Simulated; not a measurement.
# Bands by layer and vacuum level of trilayer H-MoS2

Aim: the bands that angle-resolved photoemission would see on trilayer H-MoS2, and the vacuum level.

Main program and level: unnamed code; DFT, PBEsol, plane-wave PAW, default files, scalar-relativistic.

## (1) Set-up

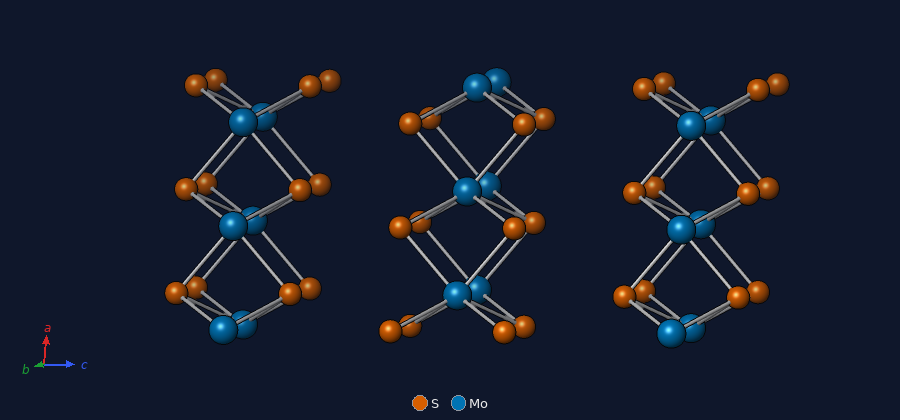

The starting structure, seen from the side, with the c axis across the page (sulfur orange, molybdenum blue). 3×2×1 cells are drawn.

The cell holds 9 atoms: 6 S and 3 Mo. Cell: a = 3.169 Å, b = 3.169 Å, c = 30.454 Å, α = 90.0°, β = 90.0°, γ = 120.0°. It derives from MoS2. How the cell was made: sheets cut from a layered crystal; 3 sheets; fields of 0 to 0.4 V/Å follow. Regions: L1, 1 atom (1 S); L2, 1 atom (1 Mo); L3, 1 atom (1 S); mid, 1 atom (1 Mo); rest, 5 atoms (4 S and 1 Mo). Vacuum lies along c.

## (2) Relaxing the atoms

The cut or typed positions aren't at rest, and spectra shift with geometry, so the relaxation comes first. A dispersion term is on, which sets the spacing of the sheets.

Input file input.yaml:

```yaml
crystal:
  lattice:
    - [3.169, 0.0, 0.0]
    - [-1.5845, 2.744434505, 0.0]
    - [0.0, 0.0, 30.454296]
  atoms:
    - { symbol: S, position: [0.666666667, 0.333333333, 0.753729326] }
    - { symbol: Mo, position: [0.333333333, 0.666666667, 0.702335986] }
    - { symbol: S, position: [0.666666667, 0.333333333, 0.650942645] }
    - { symbol: S, position: [0.333333333, 0.666666667, 0.55139334] }
    - { symbol: Mo, position: [0.666666667, 0.333333333, 0.5] }
    - { symbol: S, position: [0.333333333, 0.666666667, 0.44860666] }
    - { symbol: S, position: [0.666666667, 0.333333333, 0.349057355] }
    - { symbol: Mo, position: [0.333333333, 0.666666667, 0.297664014] }
    - { symbol: S, position: [0.666666667, 0.333333333, 0.246270674] }
kpoints:
  mp_grid: { grid: [12, 12, 1] }
scf:
  occupations: { method: fermi_dirac, width: 0.02 }
  n_extra_bands: 9
hamiltonian:
  xc: pbesol
  pseudopotentials: { kind: paw }
  dispersion: d3bj
output:
  forces: true
  write_potential: true
  volumetric_format: []
relax:
  f_tol: 0.03
  max_steps: 45
```

The run is started by

```console
> dft run input.yaml --threads 4 --pin off --max-ram 11264MiB --backend cpu --events-out ev --progress --plain --runs-dir out
```

Numbers of over 12 decimals in the logs are rounded to 6 here.

What it wrote:

```text
scf.n_extra_bands = 9 over 39 filled bands (N_el = 78.0): the run solves 48 bands
Engine: dft, aarch64-unknown-linux-gnu
Pseudopotentials: kind: paw
Pseudopotential: S, paw, valence charge 6, recommended cutoff 420 eV (normal), S.paw
Pseudopotential: Mo, paw, valence charge 14, recommended cutoff 420 eV (normal), Mo.paw
Functional definition: PBEsol
  exchange = pbesol_x
  correlation = pbesol_c
Crystal: 9 atoms, lattice volume = 264.864 Å³
Basis set: ecut = 420 eV, 5129 PW (Γ), exchange–correlation on 48×48×432 points (8 copies of the dense FFT grid, shifted against one another)
Bands: 48, of which v1, the nominal top of the filled ones, is band 39 counted from 1 (38 counted from 0)
Symmetry: 12 space group operations
Space group: P-6m2 (ITA 187), of the structure as read, at distance tolerance 6.4e-5 Å
k-points: 19 of 144 (time reversal used)
Non-local potential: S, projectors of the file, l = 0: 2, l = 1: 2, l = 2: 2
Non-local potential: Mo, projectors of the file, l = 0: 3, l = 1: 2, l = 2: 2, l = 3: 1
PAW form: soft (Blöchl's): semilocal exchange-correlation on the pseudo side does not see the compensation charge
PAW frozen core: S, regenerated for the run's functional, and the local potential with it (the file was generated under x = pbe(κ = 0.804, μ = 0.219515), c = pbe(β = 0.066725))
PAW frozen core: Mo, regenerated for the run's functional, and the local potential with it (the file was generated under x = pbe(κ = 0.804, μ = 0.219515), c = pbe(β = 0.066725))
PAW one-centre angular grid: S, 110 points (default); XC on 64 Gauss nodes
PAW one-centre angular grid: Mo, 590 points (default); XC on 64 Gauss nodes
Initial density: superposition of atomic densities (neutral atoms: chi_scale 0, normalization atom), corrected by the library's trained network
Initial wavefunctions: pseudopotential atomic-orbital guess
Functional: x = pbesol(κ = 0.804, μ = 0.123457), c = pbesol(β = 0.046)
SCF iter   1: F=—  HF=-20013.348783 eV  |F-HF|=—  |Δ(HF+E_count)|=         —  Δρ=5.49e-3  dr2=1.42e-1  ethr=1.77e-3  ⟨swp⟩=10.1  Hψ=4505  notcnv=0
preconditioner: auto → Resta (q_TF=auto, 2.225 Å⁻¹)  ε∞=5.7  [insulator: Δε(μ)=0.990 eV  Ē_g=7.710 eV  σ=0.020 eV  W_gap=1.00  n_scr=20 (ndim 8)  ℏωp=16.8 eV  f_vac=0.390  D(μ)=0.00/eV (n_scr^D=0)  ε∞_Penn≈5.7  vacuum switching on, ρ_ref=4.3e-3 e/Å³]
SCF iter   2: F=—  HF=-20013.346893 eV  |F-HF|=—  |Δ(HF+E_count)|=   1.89e-3  Δρ=3.03e-3  dr2=2.50e-2  ethr=1.81e-4  ⟨swp⟩=3.2  Hψ=1554  notcnv=0  defer=49
SCF iter   3: F=—  HF=-20013.347526 eV  |F-HF|=—  |Δ(HF+E_count)|=   6.33e-4  Δρ=1.68e-3  dr2=4.54e-3  ethr=3.20e-5  ⟨swp⟩=2.6  Hψ=1341  notcnv=0  defer=49
SCF iter   4: F=—  HF=-20013.349089 eV  |F-HF|=—  |Δ(HF+E_count)|=   1.56e-3  Δρ=6.51e-4  dr2=1.62e-3  ethr=5.82e-6  ⟨swp⟩=2.3  Hψ=1422  notcnv=0  defer=49
SCF iter   5: F=—  HF=-20013.349176 eV  |F-HF|=—  |Δ(HF+E_count)|=   8.78e-5  Δρ=1.61e-4  dr2=7.41e-5  ethr=2.08e-6  ⟨swp⟩=2.2  Hψ=1207  notcnv=0  defer=49
SCF iter   6: F=-20013.349214 eV  HF=-20013.349212 eV  |F-HF|=1.69e-6  |Δ(HF+E_count)|=   3.59e-5  Δρ=3.76e-5  dr2=6.52e-6  ethr=2.88e-8  ⟨swp⟩=12.9  Hψ=9080  notcnv=0
SCF 1 converged in 6 iterations: F = -20013.349214 eV  dr2 = 6.52e-6
  Residual-converged pass: ⟨swp⟩=1.0  Hψ=988  notcnv=0  max |occ|·‖R‖ = 7.0e-9 eV (tolerance 1.0e-8 eV)  dr2=6.52e-6  dr2_onsite=3.04e-8  max |Δocc| = 2.4e-24
  greatest PAW one-centre occupation: 0.999 electrons in one spin orbital (limit 2), on the Mo atom at site 4 (counted from 0), in its partial waves of l = 0
relax step   1: F+E_penalty+E_count = -20013.34921406 eV  Δ(F+E_penalty+E_count) = +0.000e0 eV  max|allowed force component| = 3.844e-1 eV/Å  Δτ_max = 0.0000 Å  (6 SCF iters, dr2 threshold 2.25e-5 eV, accepted)
Initial density: handed on by an earlier stage of this run
Initial wavefunctions: those handed on with the density
iter 1 solved again at ethr=5.02e-4 eV; its pass at ethr=3.10e-3 eV (dr2=3.92e-1 eV) is discarded
SCF iter   1: F=—  HF=-20013.509498 eV  |F-HF|=—  |Δ(HF+E_count)|=         —  Δρ=1.45e-2  dr2=4.00e-1  ethr=5.02e-4  ⟨swp⟩=1.3  Hψ=4267  notcnv=0  defer=21
preconditioner: auto → Resta (q_TF=auto, 2.225 Å⁻¹)  ε∞=5.6  [insulator: Δε(μ)=0.889 eV  Ē_g=7.831 eV  σ=0.020 eV  W_gap=1.00  n_scr=20 (ndim 8)  ℏωp=16.8 eV  f_vac=0.404  D(μ)=0.00/eV (n_scr^D=0)  ε∞_Penn≈5.6  vacuum switching on, ρ_ref=4.4e-3 e/Å³]
SCF iter   2: F=—  HF=-20013.430829 eV  |F-HF|=—  |Δ(HF+E_count)|=   7.87e-2  Δρ=7.40e-3  dr2=9.91e-2  ethr=5.02e-4  ⟨swp⟩=2.2  Hψ=1187  notcnv=0  defer=22
SCF iter   3: F=—  HF=-20013.415018 eV  |F-HF|=—  |Δ(HF+E_count)|=   1.58e-2  Δρ=2.86e-3  dr2=4.18e-2  ethr=1.27e-4  ⟨swp⟩=3.2  Hψ=1806  notcnv=0  defer=45
SCF iter   4: F=—  HF=-20013.411336 eV  |F-HF|=—  |Δ(HF+E_count)|=   3.68e-3  Δρ=5.17e-4  dr2=8.94e-4  ethr=5.35e-5  ⟨swp⟩=2.2  Hψ=1254  notcnv=0  defer=48
SCF iter   5: F=—  HF=-20013.411328 eV  |F-HF|=—  |Δ(HF+E_count)|=   7.33e-6  Δρ=4.25e-4  dr2=1.19e-3  ethr=1.15e-6  ⟨swp⟩=3.7  Hψ=2150  notcnv=0  defer=48
SCF iter   6: F=—  HF=-20013.411171 eV  |F-HF|=—  |Δ(HF+E_count)|=   1.58e-4  Δρ=6.34e-5  dr2=2.57e-5  ethr=1.15e-6  ⟨swp⟩=2.1  Hψ=1209  notcnv=0  defer=47
SCF iter   7: F=—  HF=-20013.411179 eV  |F-HF|=—  |Δ(HF+E_count)|=   8.41e-6  Δρ=3.67e-5  dr2=1.17e-5  ethr=1.18e-8  ⟨swp⟩=12.5  Hψ=8630  notcnv=0
SCF iter   8: F=-20013.411178 eV  HF=-20013.411178 eV  |F-HF|=6.87e-7  |Δ(HF+E_count)|=   6.80e-7  Δρ=1.14e-5  dr2=1.05e-6  ethr=1.18e-8  ⟨swp⟩=12.0  Hψ=7789  notcnv=0
SCF 2 converged in 8 iterations: F = -20013.411178 eV  dr2 = 1.05e-6
  greatest PAW one-centre occupation: 0.999 electrons in one spin orbital (limit 2), on the Mo atom at site 7 (counted from 0), in its partial waves of l = 0
relax step   2: F+E_penalty+E_count = -20013.41117775 eV  Δ(F+E_penalty+E_count) = -6.196e-2 eV  max|allowed force component| = 1.610e-1 eV/Å  Δτ_max = 0.1939 Å  (8 SCF iters, dr2 threshold 9.24e-6 eV, accepted)
iter 1 solved again at ethr=6.29e-4 eV; its pass at ethr=3.10e-3 eV (dr2=4.91e-1 eV) is discarded
SCF iter   1: F=—  HF=-20013.553085 eV  |F-HF|=—  |Δ(HF+E_count)|=         —  Δρ=1.61e-2  dr2=4.95e-1  ethr=6.29e-4  ⟨swp⟩=1.1  Hψ=4298  notcnv=0  defer=14
preconditioner: auto → Resta (q_TF=auto, 2.225 Å⁻¹)  ε∞=5.6  [insulator: Δε(μ)=0.726 eV  Ē_g=7.845 eV  σ=0.020 eV  W_gap=1.00  n_scr=20 (ndim 8)  ℏωp=16.8 eV  f_vac=0.416  D(μ)=0.00/eV (n_scr^D=0)  ε∞_Penn≈5.6  vacuum switching on, ρ_ref=4.5e-3 e/Å³]
SCF iter   2: F=—  HF=-20013.455818 eV  |F-HF|=—  |Δ(HF+E_count)|=   9.73e-2  Δρ=8.19e-3  dr2=1.26e-1  ethr=6.29e-4  ⟨swp⟩=2.3  Hψ=1223  notcnv=0  defer=14
SCF iter   3: F=—  HF=-20013.436207 eV  |F-HF|=—  |Δ(HF+E_count)|=   1.96e-2  Δρ=3.46e-3  dr2=4.44e-2  ethr=1.61e-4  ⟨swp⟩=3.1  Hψ=1762  notcnv=0  defer=44
SCF iter   4: F=—  HF=-20013.431922 eV  |F-HF|=—  |Δ(HF+E_count)|=   4.28e-3  Δρ=5.99e-4  dr2=1.25e-3  ethr=5.70e-5  ⟨swp⟩=2.1  Hψ=1283  notcnv=0  defer=48
SCF iter   5: F=—  HF=-20013.432001 eV  |F-HF|=—  |Δ(HF+E_count)|=   7.87e-5  Δρ=4.82e-4  dr2=1.65e-3  ethr=1.60e-6  ⟨swp⟩=3.5  Hψ=2088  notcnv=0  defer=48
SCF iter   6: F=—  HF=-20013.431793 eV  |F-HF|=—  |Δ(HF+E_count)|=   2.08e-4  Δρ=7.03e-5  dr2=2.67e-5  ethr=1.60e-6  ⟨swp⟩=2.0  Hψ=1186  notcnv=0  defer=48
SCF iter   7: F=—  HF=-20013.431805 eV  |F-HF|=—  |Δ(HF+E_count)|=   1.19e-5  Δρ=5.04e-5  dr2=1.43e-5  ethr=3.43e-8  ⟨swp⟩=2.1  Hψ=1571  notcnv=0  defer=48
SCF iter   8: F=—  HF=-20013.431804 eV  |F-HF|=—  |Δ(HF+E_count)|=   9.68e-7  Δρ=2.68e-5  dr2=5.73e-6  ethr=1.83e-8  ⟨swp⟩=2.1  Hψ=1275  notcnv=0  defer=48
SCF iter   9: F=-20013.431803 eV  HF=-20013.431804 eV  |F-HF|=3.65e-7  |Δ(HF+E_count)|=   4.12e-7  Δρ=9.33e-6  dr2=6.04e-7  ethr=2.08e-9  ⟨swp⟩=10.5  Hψ=8094  notcnv=0
SCF 3 converged in 9 iterations: F = -20013.431803 eV  dr2 = 6.04e-7
relax step   3: F+E_penalty+E_count = -20013.43180349 eV  Δ(F+E_penalty+E_count) = -2.063e-2 eV  max|allowed force component| = 1.039e-1 eV/Å  Δτ_max = 0.1949 Å  (9 SCF iters, dr2 threshold 1.62e-6 eV, accepted)
[...]
relax step   4: F+E_penalty+E_count = -20013.43303517 eV  Δ(F+E_penalty+E_count) = -1.232e-3 eV  max|allowed force component| = 5.813e-3 eV/Å  Δτ_max = 0.0176 Å  (6 SCF iters, dr2 threshold 1.89e-6 eV, accepted)
iter 1 solved again at ethr=1.64e-10 eV; its pass at ethr=3.10e-3 eV (dr2=1.28e-7 eV) is discarded
SCF iter   1: F=—  HF=-20013.433029 eV  |F-HF|=—  |Δ(HF+E_count)|=         —  Δρ=4.97e-6  dr2=1.28e-7  ethr=1.64e-10  ⟨swp⟩=1.0  Hψ=2280  notcnv=0  defer=47
preconditioner: auto → Resta (q_TF=auto, 2.225 Å⁻¹)  ε∞=5.6  [insulator: Δε(μ)=0.736 eV  Ē_g=7.834 eV  σ=0.020 eV  W_gap=1.00  n_scr=20 (ndim 8)  ℏωp=16.8 eV  f_vac=0.413  D(μ)=0.00/eV (n_scr^D=0)  ε∞_Penn≈5.6  vacuum switching on, ρ_ref=4.5e-3 e/Å³]
SCF iter   2: F=-20013.433035 eV  HF=-20013.433035 eV  |F-HF|=3.82e-9  |Δ(HF+E_count)|=   6.23e-6  Δρ=3.19e-6  dr2=6.54e-8  ethr=1.28e-10  ⟨swp⟩=8.9  Hψ=6693  notcnv=0
SCF 5 converged in 2 iterations: F = -20013.433035 eV  dr2 = 6.54e-8
relax step   5: F+E_penalty+E_count = -20013.43303519 eV  Δ(F+E_penalty+E_count) = -1.796e-8 eV  max|allowed force component| = 5.807e-3 eV/Å  Δτ_max = 0.0000 Å  (2 SCF iters, accepted)
NSCF: frozen V_eff on 19 k-points
the band table was solved once a step of the walk had ended and its energy, with any forces and stress, was formed, with the checks that follow a solve (4539 applications of the Hamiltonian). They found nothing against the state; the energy, forces and stress were not computed again (output.eigenvalues in the input reference)
SCF converged after 2 iterations
Free energy (F): -20013.433035 eV
Harris-Foulkes:  -20013.433035 eV  (|F-HF|=3.82e-9)
Internal energy: -20013.433035 eV  (E = F + TS)
E sigma→0 (E₀):  -20013.433035 eV
Fermi energy:    5.040634 eV
--- Per-component energies (eV) ---
  E_band       = -970.879274
  E_kinetic    = 1969.398328
  E_local      = -68556.207429  (includes V_loc(G=0)·N_el)
  E_nonlocal   = 604.383299
  E_hartree    = 33344.940429
  E_xc         = -1127.310636
  E_vxc        = -1214.100651  (∫ρ·V_xc dr)
  E_paw        = -12935.713707  (= ΣΔE_a)
  E_vpaw       = -464.176617  (= ΣTr[D̂ρ^β])
  E_aug_tail   = 0.000106  (compensation charges beyond the density's cutoff)
  E_ewald      = 26689.120442
  E_disp       = -3.043463  (pairwise vdW)
  E_core_change = 0.999594  (= ΣΔE_core)
  E_smearing   = -0.000000  (= −TS)
  E_closure    = 0.000000  (closes the sum)
  Σ components = -20013.433035   (vs F -20013.433035, Δ=0.00e0)
--- Forces (eV/Å), atoms counted from 1 ---
  atom   1  S      0.00000000    -0.00000000     0.00263462
  atom   2  Mo     0.00000000    -0.00000000     0.00307834
  atom   3  S      0.00000000    -0.00000000     0.00015307
  atom   4  S      0.00000000     0.00000000     0.00580727
  atom   5  Mo    -0.00000000     0.00000000     0.00000000
  atom   6  S      0.00000000     0.00000000    -0.00580727
  atom   7  S      0.00000000    -0.00000000    -0.00015307
  atom   8  Mo     0.00000000    -0.00000000    -0.00307834
  atom   9  S      0.00000000    -0.00000000    -0.00263462
  max |Σ_I F_I| component: 1.02e-16 eV/Å
--- Band table (eV; the first three rows and the last of 19) ---
  k-point 0: bands = [... 35 lower, 3.0133, 3.5780, 4.3907, 4.6937, 6.5481, 6.5481, 6.5749, 6.5749, ... 5 higher]
  k-point 1: bands = [... 35 lower, 3.1710, 3.5670, 4.2339, 4.4206, 6.4542, 6.4739, 6.4909, 6.5985, ... 5 higher]
  k-point 2: bands = [... 35 lower, 3.1675, 3.4360, 3.7163, 3.7281, 6.1001, 6.2252, 6.3191, 6.3570, ... 5 higher]
  k-point 18: bands = [... 35 lower, 1.8922, 3.6394, 3.7422, 3.8348, 5.4412, 5.4573, 5.4580, 6.3043, ... 5 higher]
--- Relaxed structure (5 steps of the walk, 5 accepted, 0 SCFs on fresh bases) ---
  F+E_penalty+E_count = -20013.43303519 eV   max|allowed force component| = 5.807e-3 eV/Å
  atoms:
    - { symbol: S, position: [0.666667, 0.333333, 0.741803] }
    - { symbol: Mo, position: [0.333333, 0.666667, 0.691085] }
    - { symbol: S, position: [0.666667, 0.333333, 0.640387] }
    - { symbol: S, position: [0.333333, 0.666667, 0.550638] }
    - { symbol: Mo, position: [0.666667, 0.333333, 0.500000] }
    - { symbol: S, position: [0.333333, 0.666667, 0.449362] }
    - { symbol: S, position: [0.666667, 0.333333, 0.359613] }
    - { symbol: Mo, position: [0.333333, 0.666667, 0.308915] }
    - { symbol: S, position: [0.666667, 0.333333, 0.258197] }
```

The job ended after 23 s (4 threads of Arm Neoverse V2, shared host; peak memory 0.7 GiB).

Step by step:

```csv
step,energy less that of the first step (eV),largest force component (eV/Å)
1,0.0000,0.3844
2,-0.0620,0.1610
3,-0.0826,0.1039
4,-0.0838,0.0058
5,-0.0838,0.0058
```

The run keeps the 12 symmetry operations that it works with, so distortions that break them were not tested.

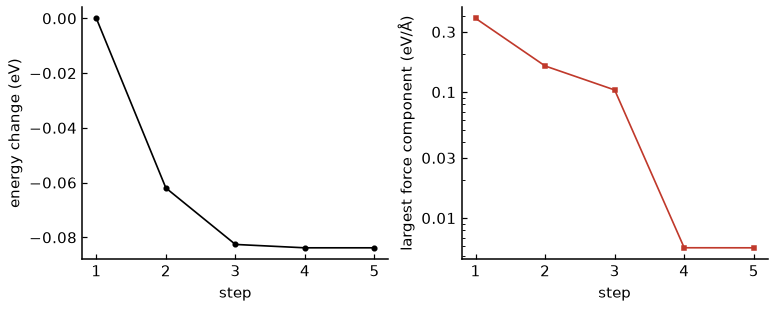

Energy and largest force along the relaxation.

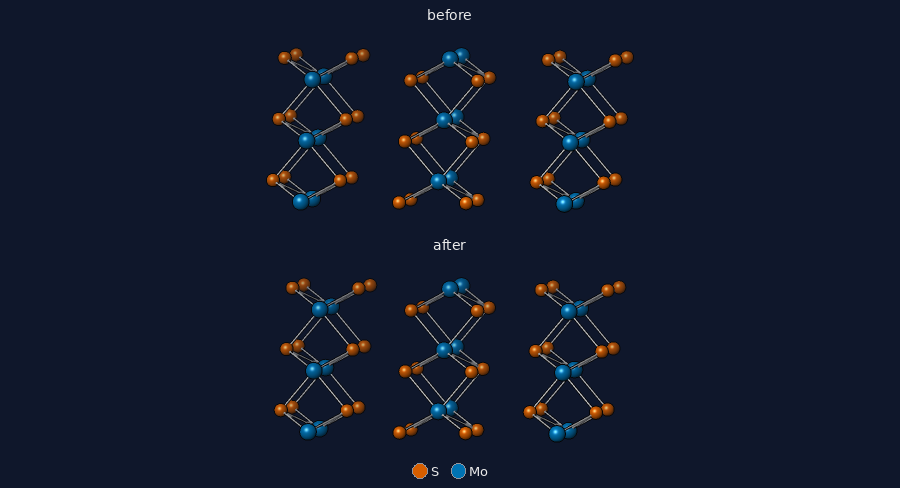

The structure before and after the relaxation, drawn at the same scale.

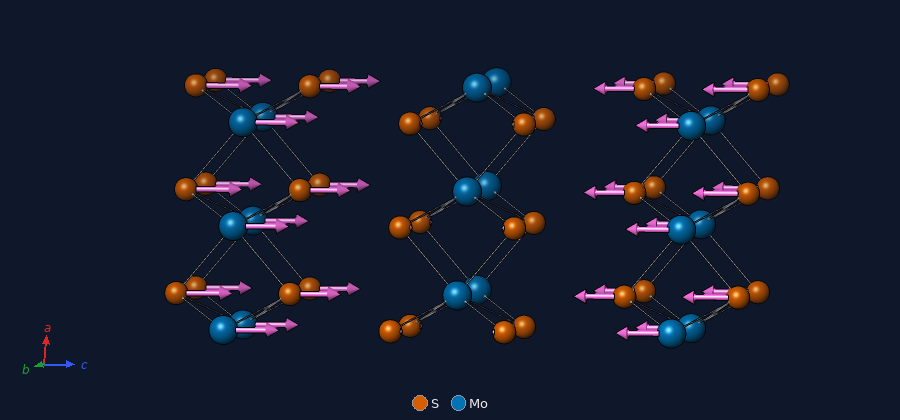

Displacements in the relaxation, exaggerated; the longest in the cell stands for 0.36 Å. 3×2×1 cells are drawn.

The atoms that moved most (Å):

```csv
atom,dx,dy,dz,length
S9,0.000,0.000,0.363,0.363
S1,0.000,0.000,-0.363,0.363
Mo8,0.000,0.000,0.343,0.343
Mo2,0.000,0.000,-0.343,0.343
S7,0.000,0.000,0.321,0.321
S3,0.000,0.000,-0.321,0.321
S6,0.000,0.000,0.023,0.023
S4,0.000,0.000,-0.023,0.023
```

Numbers from this step:

| Item | Value |
| --- | --- |
| free energy | -20013.4330 eV |
| Fermi energy | 5.041 eV |
| symmetry operations | 12 |
| gap on the k-mesh | 0.7358 eV |
| ionisation potential, upper face | 5.102 eV |
| upper vacuum level less the lowest empty level (Kohn–Sham affinity) | 4.367 eV |
| ionisation potential, lower face | 5.102 eV |

The relaxation ends 9.3 meV an atom lower, with a largest force component of 0.0058 eV/Å.

(Continued in part 2 of 4.)

[Logs are printed without paths, hosts, clocks, repeated set-up lines and the standing remarks that a program may print on its own settings, such as how far it seeks lower states.]

[Hosts, paths, dates, database ids (printed as entryN), source tags and the programs' standing remarks are cut or masked in the printed files.]

[Maps of the electrostatic potential energy from the program leave out the sawtooth potential of an applied field or a dipole correction, so their vacuum need not be flat; work functions include it.]
